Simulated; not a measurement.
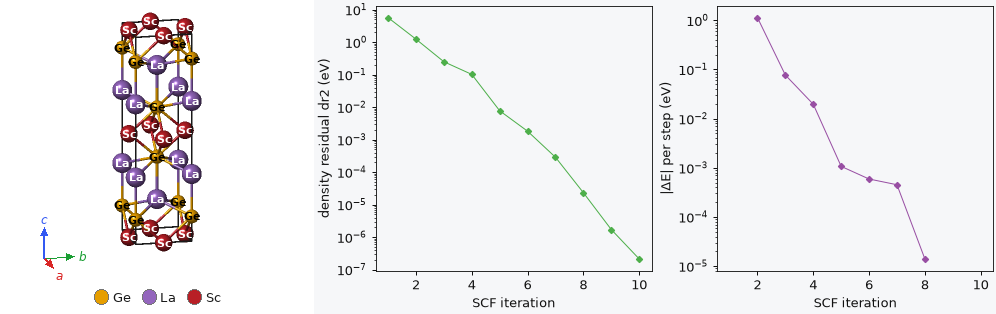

Beside the plot: the structure in its conventional cell.

The plot shows the SCF iterations of a calculation: density residual dr2, step-to-step change of the Harris–Foulkes energy. Energy differences below 3 × 10⁻⁶ eV aren't drawn.

LaScGe (6 atoms in the cell), run with an electronic-structure code.

```
crystal:
  lattice:
    - [-2.1878012646, 2.1878012646, 8.1271596168]
    - [2.1878012646, -2.1878012646, 8.1271596168]
    - [2.1878012646, 2.1878012646, -8.1271596168]
  atoms:
    - { symbol: Ge, position: [0.8810940758, 0.8810940758, 0.0] }
    - { symbol: Ge, position: [0.1189059242, 0.1189059242, 0.0] }
    - { symbol: La, position: [0.676348851, 0.676348851, 0.0] }
    - { symbol: La, position: [0.323651149, 0.323651149, 0.0] }
    - { symbol: Sc, position: [0.0, 0.5, 0.5] }
    - { symbol: Sc, position: [0.5, 0.0, 0.5] }
basis:
  precision: f64
kpoints:
  mp_grid: { grid: [10, 10, 10] }
hamiltonian:
  xc: pbe
  pseudopotentials: { kind: nc, accuracy: standard }
scf:
  occupations: { method: gaussian, width: 0.05 }
  eigensolver: { kind: davidson }
output:
  forces: true
  eigenvalues: true
  stress: true
```

Command:
```bash
dft run input.yaml --threads 8 --pin off --max-ram 14336MiB --backend cpu --events-out ev --progress --plain --runs-dir out
```

Did the calculation converge?

Answer. It was still iterating, at step 10, when the time limit ended it. The residual is still falling at the last step (down to 2.1 × 10⁻⁷). From the first spectrum the program read the system as a metal and chose the Kerker preconditioner.

Time and hardware: the run behind this (6 atoms in its input) was stopped at its time limit after 55 s of wall time on 8 threads of AMD EPYC 7R43 (Zen 3), with a peak memory of 3.6 GiB. The host was shared with other jobs. The program was a development build.
